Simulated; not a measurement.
# From HSE06 to G0W0: SnF4 (I4/mmm), part 2 of 2

Wanted: the gap of SnF4 (I4/mmm) with a many-body correction, and the time that it takes.

HSE06, then G0W0 on it, plane waves, PAW. Known limits of the many-body steps: finite bands, screening cutoff and k mesh; no spin-orbit coupling in G0W0.

So far. Step 2 (The starting point: HSE06): Over mesh and listed points the gap is 5.764 eV, from k = (0.000, 0.000, 0.500) to k = Γ. The least direct gap found is 5.998 eV, at k = Γ. The program's warnings for this run: stress exchange threshold loose; stress scf threshold loose.

In doubt: masses and optical values from hybrid runs of this build are listed as unsure (step 3), which bears on the screening that GW takes from such a start.

### 3. One-shot GW

G0W0 replaces the xc potential by a self-energy built once from the orbitals of the start. Levels are corrected in the window of bands that the input names, at points of the mesh.

This step: G0W0 on HSE06, plane waves, PAW.

Input file input.yaml:

```yaml
crystal:
  lattice:
    - [-2.025, 2.025, 3.965]
    - [2.025, -2.025, 3.965]
    - [2.025, 2.025, -3.965]
  atoms:
    - { symbol: Sn, position: [0.0, 0.0, 0.0] }
    - { symbol: F, position: [0.237, 0.237, 0.0] }
    - { symbol: F, position: [0.763, 0.763, 0.0] }
    - { symbol: F, position: [0.5, 0.0, 0.5] }
    - { symbol: F, position: [0.0, 0.5, 0.5] }
kpoints:
  mp_grid: { grid: [6, 6, 6] }
hamiltonian:
  xc: hse06
scf:
  occupations: { method: fixed }
gw:
  n_empty_bands: 417
  ecut_chi: 200.0
  qp_bands: [v2, c2]
  qp_kpoints: band_edges
  screening: { model: contour_deformation }
```

Started as:

```
dft run input.yaml --threads 3 --pin off --max-ram 64512MiB --backend cuda --events-out ev --progress --plain --runs-dir out --devices 1 --max-vram 24GiB  # rebuilt from the run's record
```

Numbers of over 12 decimals in the logs are rounded to 6 here.

Log:

```text
GPUs: using 1 of 1 available (devices: 1).
[...]
GPU FFT provider: cuFFT
GPU libraries: cuBLAS 13.8.2, cuFFT 12.4.0, cuSOLVER 12.3.4
Crystal: 5 atoms, lattice volume = 65.036 Å³
Basis set: ecut = 420 eV, 1273 PW (Γ)
Bands: 26, of which v1, the nominal top of the filled ones, is band 21 counted from 1 (20 counted from 0)
Symmetry: 16 space group operations
[...]
k-points: 30 of 216
[...]
GPU buffer pool allocated for 46656 grid points (all kernels)
[...]
SCF iter   1: F=—  HF=-9258.214640 eV  |F-HF|=—  |Δ(HF+E_count)|=         —  Δρ=2.09e-3  dr2=2.72e-3  ethr=1.77e-3  ⟨swp⟩=9.3  Hψ=3620  notcnv=0
[...]
SCF iter   3: F=-9258.218431 eV  HF=-9258.218369 eV  |F-HF|=6.22e-5  |Δ(HF+E_count)|=   1.57e-4  Δρ=6.35e-4  dr2=1.30e-4  ethr=3.07e-7  ⟨swp⟩=2.9  Hψ=3785  notcnv=0
SCF 1 stopped early in 3 iterations: F = -9258.218431 eV  dr2 = 1.30e-4
[...]
GPU FFT provider: cuFFT
GPU libraries: cuBLAS 13.8.2, cuFFT 12.4.0, cuSOLVER 12.3.4
[...]
GPU buffer pool allocated for 46656 grid points (all kernels)
[...]
Frozen-core exchange: fock
SCF iter   1: F=—  HF=-9261.730899 eV  |F-HF|=—  |Δ(HF+E_count)|=         —  Δρ=1.10e-2  dr2=7.72e-2  ethr=3.09e-6  ⟨swp⟩=7.3  Hψ=3906  notcnv=0
[...]
SCF iter   7: F=-9261.722525 eV  HF=-9261.722525 eV  |F-HF|=3.11e-8  |Δ(HF+E_count)|=   6.17e-6  Δρ=3.00e-5  dr2=3.96e-7  ethr=4.70e-8  ⟨swp⟩=3.0  Hψ=2010  notcnv=0
SCF 2 stopped early in 7 iterations: F = -9261.722525 eV  dr2 = 3.96e-7
hybrid outer 1: dexx = +1.785e-2 eV, tail = 6.81e-5 eV
GPU FFT provider: cuFFT
GPU libraries: cuBLAS 13.8.2, cuFFT 12.4.0, cuSOLVER 12.3.4
GPU buffer pool allocated for 46656 grid points (all kernels)
[...]
Frozen-core exchange: fock
SCF iter   1: F=—  HF=-9261.722598 eV  |F-HF|=—  |Δ(HF+E_count)|=         —  Δρ=5.01e-5  dr2=1.07e-6  ethr=8.10e-7  ⟨swp⟩=4.0  Hψ=1900  notcnv=0
[...]
SCF iter   4: F=-9261.722598 eV  HF=-9261.722598 eV  |F-HF|=1.41e-8  |Δ(HF+E_count)|=   2.58e-8  Δρ=7.43e-6  dr2=5.08e-8  ethr=1.75e-10  ⟨swp⟩=2.0  Hψ=1740  notcnv=0
SCF 3 converged in 4 iterations: F = -9261.722598 eV  dr2 = 5.08e-8
[...]
NSCF: frozen V_eff on 30 k-points
Exchange-term sweep: 0 of 30 (spin, k) points
Exchange-term sweep: 2 of 30 (spin, k) points
Exchange-term sweep: 3 of 30 (spin, k) points
Exchange-term sweep: 5 of 30 (spin, k) points
Exchange-term sweep: 6 of 30 (spin, k) points
Exchange-term sweep: 8 of 30 (spin, k) points
Exchange-term sweep: 9 of 30 (spin, k) points
Exchange-term sweep: 11 of 30 (spin, k) points
Exchange-term sweep: 12 of 30 (spin, k) points
Exchange-term sweep: 14 of 30 (spin, k) points
Exchange-term sweep: 15 of 30 (spin, k) points
Exchange-term sweep: 17 of 30 (spin, k) points
Exchange-term sweep: 18 of 30 (spin, k) points
Exchange-term sweep: 20 of 30 (spin, k) points
Exchange-term sweep: 21 of 30 (spin, k) points
Exchange-term sweep: 23 of 30 (spin, k) points
Exchange-term sweep: 24 of 30 (spin, k) points
Exchange-term sweep: 26 of 30 (spin, k) points
Exchange-term sweep: 27 of 30 (spin, k) points
Exchange-term sweep: 29 of 30 (spin, k) points
Exchange-term sweep: 30 of 30 (spin, k) points
G₀W₀ screening: q 1/30
[... further progress lines ...]
[...]
Free energy (F): -9261.722598 eV
Frozen-core exchange: fock
[...]
Internal energy: -9261.722598 eV  (E = F + TS)
E sigma→0 (E₀):  -9261.722598 eV
Fermi energy:    0.968126 eV
[...]
--- Band table (eV; the first three rows and the last of 30) ---
  k-point 0: bands = [... 17 lower, -0.2924, -0.1884, 0.7345, 0.7345, 6.7325, 15.1190]
  k-point 1: bands = [... 17 lower, -0.0734, 0.0033, 0.2987, 0.7413, 7.6083, 15.3251]
  k-point 2: bands = [... 17 lower, 0.0247, 0.1955, 0.6294, 0.7280, 9.6642, 13.3291]
  k-point 29: bands = [... 17 lower, -0.1189, -0.1189, 0.8042, 0.8042, 8.0152, 13.9197]
  guard bands above this table: 3 of the run's 26 bands. The solve was not asked for them (output.publish_guard_bands: true or output.eigenvalues: true publishes all)
--- G₀W₀: contour deformation, 6 samples at zero and on the imaginary axis and 4 off it, 216 q-points, 417 empty bands' worth ---
  eigenvalues of the whole cell's RPA ε∞ on this k-mesh (on a slab, of 1 + 4πα/V) = 2.0448, 2.0448, 2.0679; static W/v taken at q = 0 is 0.487363
  bands read: the sum over 438 bands ends inside a degenerate multiplet in 1 slot, whose members it reads at an even weight; the widest, k=0: bands 438 to 439 (counted from 1) at 1/2 each
  gw.qp_kpoints: band_edges: 29 of 30 stored k-points solved, in 1 pass; an edge of the gap read off the rows below is read off those points alone
    valence top: of the k-points left out ik 11 came nearest to being solved in a further pass, in band 21 (counted from 1, as in the quasiparticle table): it holds the edge there only if its correction is more favourable than any solved in that band by at least 0.518 eV; those differ by 0.041 eV
    conduction bottom: of the k-points left out ik 11 came nearest to being solved in a further pass, in band 22 (counted from 1, as in the quasiparticle table): it holds the edge there only if its correction is more favourable than any solved in that band by at least 2.897 eV; those differ by 0.441 eV
    ik  band        ε_KS         Σx   Σc(E_QP)       V_xc       Z   E_QP_lin       E_QP  E_QP is
     0    20      0.7345   -32.1731     5.0779   -25.9523  0.8053    -0.4210    -0.4083  root
     0    21      0.7345   -32.1731     5.0779   -25.9523  0.8053    -0.4210    -0.4083  root
     0    22      6.7325   -13.7112    -3.0802   -17.9710  0.8774     7.9165     7.9120  root
     0    23     15.1190    -6.0726    -3.4963   -10.4714  0.8895    16.0258    16.0215  root
     1    20      0.2987   -31.3318     4.9976   -25.1365  0.8048    -0.9137    -0.8990  root
     1    21      0.7413   -32.1944     5.0794   -25.9714  0.8053    -0.4151    -0.4024  root
     1    22      7.6083   -13.9533    -3.1981   -18.4069  0.8743     8.8696     8.8639  root
     1    23     15.3251    -8.8894    -3.7539   -13.8258  0.8676    16.5155    16.5077  root
     2    20      0.6294   -32.0421     5.1061   -25.7498  0.8048    -0.5708    -0.5567  root
     2    21      0.7280   -32.1735     5.0816   -25.9413  0.8050    -0.4355    -0.4225  root
     2    22      9.6642   -13.9674    -3.5694   -18.9323  0.8671    11.0691    11.0597  root
     2    23     13.3291    -9.2019    -3.9164   -14.2853  0.8776    14.5039    14.4961  root
     3    20      0.6842   -32.0379     5.0871   -25.7873  0.8044    -0.4929    -0.4794  root
     3    21      0.9681   -32.5888     5.1206   -26.3287  0.8058    -0.1838    -0.1714  root
     3    22     11.6058   -15.3734    -4.0372   -21.0312  0.8490    13.2461    13.2264  root
     3    23     12.2757    -8.5376    -3.8611   -13.4760  0.8848    13.3586    13.3530  root
     4    20      0.5959   -31.8902     5.0424   -25.6854  0.8054    -0.5798    -0.5665  root
     4    21      0.6723   -32.0949     5.0788   -25.8634  0.8051    -0.4934    -0.4804  root
     4    22      7.2768   -14.0496    -3.1390   -18.4250  0.8749     8.5185     8.5132  root
     4    23     15.0421    -7.8983    -3.6261   -12.6056  0.8764    16.1304    16.1233  root
     5    20      0.3551   -31.7600     5.0997   -25.4474  0.8047    -0.8730    -0.8579  root
     5    21      0.6715   -32.1022     5.0834   -25.8616  0.8050    -0.4989    -0.4857  root
     5    22      8.7754   -14.2142    -3.4002   -18.9685  0.8696    10.1373    10.1295  root
     5    23     13.9645   -10.3455    -3.9042   -15.5255  0.8674    15.2519    15.2403  root
     6    20      0.6799   -32.1106     5.0648   -25.8871  0.8051    -0.4919    -0.4787  root
     6    21      0.8612   -32.4214     5.1126   -26.1560  0.8056    -0.3045    -0.2916  root
     6    22     10.6443   -14.3643    -3.8128   -19.6666  0.8604    12.1465    12.1338  root
     6    23     12.6434    -9.3049    -3.8051   -14.2523  0.8801    13.7926    13.7857  root
     7    20      0.4434   -31.8209     5.0472   -25.5884  0.8062    -0.7557    -0.7418  root
     7    21      0.5043   -31.8955     5.0852   -25.6299  0.8046    -0.6900    -0.6760  root
     7    22      8.6069   -14.5904    -3.3693   -19.3276  0.8688     9.9826     9.9747  root
     7    23     13.9484   -10.4219    -3.7552   -15.4510  0.8668    15.2342    15.2223  root
     8    20      0.5061   -31.9003     5.0914   -25.6187  0.8044    -0.6985    -0.6841  root
     8    21      0.6385   -32.1274     5.0972   -25.8569  0.8057    -0.5483    -0.5348  root
     8    22      9.8652   -14.9975    -3.6559   -20.1403  0.8617    11.3635    11.3521  root
     8    23     12.8602    -9.9452    -3.6687   -14.8049  0.8761    14.0594    14.0511  root
     9    20      0.5868   -32.0379     5.0432   -25.8261  0.8055    -0.5952    -0.5817  root
     9    21      0.8895   -32.4654     5.1131   -26.2055  0.8056    -0.2699    -0.2572  root
     9    22      9.9745   -14.1172    -3.7240   -19.2777  0.8649    11.4216    11.4111  root
     9    23     13.7332   -10.0599    -3.9014   -15.2029  0.8715    14.9846    14.9748  root
[...]
27    20      0.5171   -31.9094     5.1078   -25.5999  0.8041    -0.6993    -0.6845  root
    27    21      0.7299   -32.3589     5.1076   -26.0919  0.8066    -0.4424    -0.4295  root
    27    22      9.1553   -15.3025    -3.5689   -20.3352  0.8639    10.6290    10.6192  root
    27    23     13.8637    -9.9822    -3.6766   -14.8780  0.8705    15.0929    15.0830  root
    28    20      0.6217   -32.1482     5.1016   -25.8690  0.8057    -0.5696    -0.5559  root
    28    21      0.8451   -32.4047     5.1137   -26.1340  0.8053    -0.3250    -0.3119  root
    28    22      8.6051   -15.2960    -3.4650   -20.1815  0.8663    10.0341    10.0256  root
    28    23     14.2049    -8.4158    -3.4731   -13.0412  0.8748    15.3665    15.3573  root
    29    20      0.8042   -32.3449     5.1113   -26.0706  0.8051    -0.3721    -0.3588  root
    29    21      0.8042   -32.3449     5.1113   -26.0706  0.8051    -0.3721    -0.3588  root
    29    22      8.0152   -15.7668    -3.3022   -20.4617  0.8670     9.4153     9.4080  root
    29    23     13.9197    -8.4393    -3.3620   -12.9368  0.8766    15.0641    15.0551  root
```

Wall time 1.7 min (1 × NVIDIA H100 80GB HBM3 (shared by 3 runs) with 3 threads of AMD EPYC 7R13 (Zen 3), shared host); peak memory 3.1 GiB.

Numbers from this step:

```
bands summed                                    : 438
RPA ε∞ on this mesh (eigenvalues)               : 2.045, 2.045, 2.068
plane waves in the screening matrix             : 429
q-points in the mesh                            : 216
G0W0 gap over the corrected points              : 8.083 eV
k of the valence top                            : 0, 0, -0.5
k of the conduction bottom                      : 0, 0, 0
starting gap on the mesh                        : 5.764 eV
Z at the valence top                            : 0.8058
Z at the conduction bottom                      : 0.8774
least direct G0W0 gap over the corrected points : 8.320 eV
```

Over 29 of 30 irreducible mesh points the G0W0 gap is 8.083 eV, from k = (0.000, 0.000, -0.500) to k = Γ. The HSE06 gap of this run on the mesh is 5.764 eV. The two states that bound the G0W0 gap lie that far apart at the start, so the correction of the gap is 8.083 − 5.764 = +2.319 eV.

Labels follow the order of the start: v1 is the top filled band, c1 the lowest empty one; levels that stay degenerate share a row, the window can cut a multiplet, doubted levels are not marked in this list, bands outside the window were not corrected, and the list may be a part of the corrected levels. The levels before and after the correction (eV, zero at the valence-band top of each column):

|  | conduction bottom | valence top |
| --- | --- | --- |
| HSE06 | 5.76 | 0.00 |
| G0W0 | 8.08 | 0.00 |

```csv
,level,occupation,energy (eV)
HSE06,Γ v2-v1,2,-0.234
HSE06,Γ c1,0,5.764
HSE06,Γ c2,0,14.151
HSE06,(0 0 -0.5) v2,2,-0.284
HSE06,(0 0 -0.5) v1,2,0.000
HSE06,(0 0 -0.5) c1,0,10.638
HSE06,(0 0 -0.5) c2,0,11.308
G0W0,Γ v2-v1,2,-0.237
G0W0,Γ c1,0,8.083
G0W0,Γ c2,0,16.193
G0W0,(0 0 -0.5) v2,2,-0.308
G0W0,(0 0 -0.5) v1,2,0.000
G0W0,(0 0 -0.5) c1,0,13.398
G0W0,(0 0 -0.5) c2,0,13.524
```

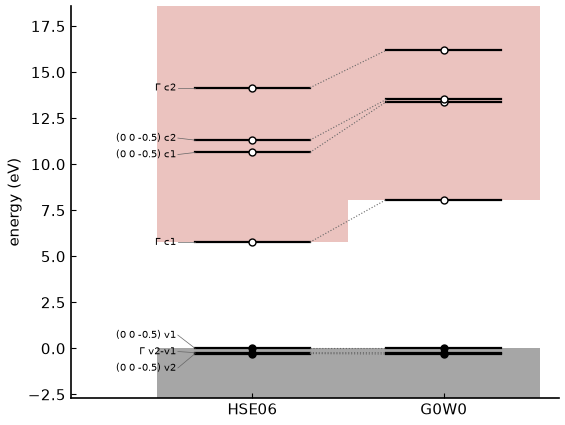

Levels before and after the correction. Shaded: valence and conduction bands. Filled marks are occupied levels, open marks empty ones.

The parts of the quasiparticle energy for the two states that bound the G0W0 gap, in eV on the run's own scale (QP = start + Σx + Σc − Vxc, with Σc at the quasiparticle energy):

```
             edge                       k  band  start       Σx      Σc      Vxc      Z      QP
      valence top  (0.000, 0.000, -0.500)    21  0.968  −32.589   5.121  −26.329  0.806  −0.171
conduction bottom                       Γ    22  6.732  −13.711  −3.080  −17.971  0.877   7.912
```

For a hybrid start, Vxc holds its share of exact exchange.

### 4. Side by side

Each gap is the least one over the points named; times are wall times on shared hosts, not benchmarks. A G0W0 time includes the run's own self-consistent start. Runs with listed points see these and the mesh alone, so an edge that moves elsewhere is missed. Symmetry makes (0.000, 0.000, 0.500) and (0.000, 0.000, -0.500) one point.

| level | mesh | files, cutoff | bands summed, screening | points | gap (eV) | valence top | conduction bottom | least direct gap (eV) | time |
| --- | --- | --- | --- | --- | --- | --- | --- | --- | --- |
| HSE06 | 6×6×6 | soft_2 PAW, 420 eV | - | mesh and listed points | 5.764 | (0.000, 0.000, 0.500) | Γ | 5.998 | 32 s |
| G0W0@HSE06 | 6×6×6 | soft_2 PAW, 420 eV | 438, 200 eV | 29 of 30 irreducible mesh points | 8.083 | (0.000, 0.000, -0.500) | Γ | 8.320 | 1.7 min |

### 5. Outcome

- HSE06 gap over mesh and listed points: 5.764 eV, from k = (0.000, 0.000, 0.500) to k = Γ
- G0W0@HSE06 gap over 29 of 30 irreducible mesh points: 8.083 eV, from k = (0.000, 0.000, -0.500) to k = Γ
- GW settings: 6×6×6 mesh, 417 empty bands, screening to 200 eV
- known limits: finite bands, screening cutoff and k mesh; no spin-orbit coupling in G0W0

Over 29 of 30 irreducible mesh points the G0W0 gap is 8.083 eV, from k = (0.000, 0.000, -0.500) to k = Γ. The HSE06 gap of this run on the mesh is 5.764 eV. The two states that bound the G0W0 gap lie that far apart at the start, so the correction of the gap is 8.083 − 5.764 = +2.319 eV. The valence state moves by −0.171 − 0.968 = −1.139 eV and the conduction state by 7.912 − 6.732 = +1.180 eV, on the run's own scale; how far single levels stand from their limit in bands is not shown. Both edges that HSE06 shows over mesh and listed points lie at k points where levels were corrected. Levels at other points were not corrected, so a lower G0W0 gap elsewhere in the zone is not ruled out. No second run with other bands and screening cutoff is shown, so the distance to the basis limit is not known. On another start, G0W0@PBE runs of this series (6×6×6 mesh, soft_2 PAW; not shown as steps) give 6.907 eV with 168 bands and 100 eV and 6.916 eV with 438 bands and 200 eV. G0W0 on other starts in this series, not shown as steps and not all at these settings: 6.916 eV on PBE (6×6×6, soft_2 PAW, 438 bands, 200 eV) and 8.321 eV on PBE0 (6×6×6, soft_2 PAW, 438 bands, 200 eV). Two runs of this series at another level, not shown as steps, test spin-orbit coupling. PBE+SOC against PBE: 3.565 − 3.561 = +0.004 eV, with the same mesh, set of files (read in its fully relativistic form for the spin-orbit run) and cutoff, and both edges at the same k points. The spin-orbit run sees mesh and listed points alone, so its gap is an upper bound: the coupling can move an edge off these points, and the change over the zone, its sign included where it is small, is not known. What spin-orbit coupling does to the G0W0 levels was not computed, so no sum with the G0W0 gap is formed. The G0W0 runs are scalar-relativistic. No pair of G0W0 runs that differ in the mesh alone is shown (6×6×6 is a supercell whose nearest images lie 24 Å apart), so the error from the mesh is not known here. G0W0 is shown with one set of atomic data (soft_2 PAW), so the error from the files is not known here.

[Paths, hosts, dates, memory and timing lines, banners, echoed tables and standing remarks are left out of the program output.]

[Logs are printed without paths, hosts, clocks, repeated set-up lines and the standing remarks that a program may print on its own settings, such as how far it seeks lower states.]

[Runs of the session that timed out or met a known fault of the program may be left out.]

[Cells called generated may have been cut or substituted from an entry of the Crystallography Open Database or the Materials Project.]

[Hosts, paths, dates, database ids (printed as entryN), source tags and the programs' standing remarks are cut or masked in the printed files.]

[Where an RPA ε∞ is given, it is that of the G0W0 mesh and is not shown converged in it. Names of k-points follow the symmetry that the program found, which can be lower than the space group named. Band edges on a path are those of the sampled points; other points can move an edge, and change direct to indirect where valleys lie close.]

[Hybrid gaps are those of their k-mesh and are not shown converged in it.]
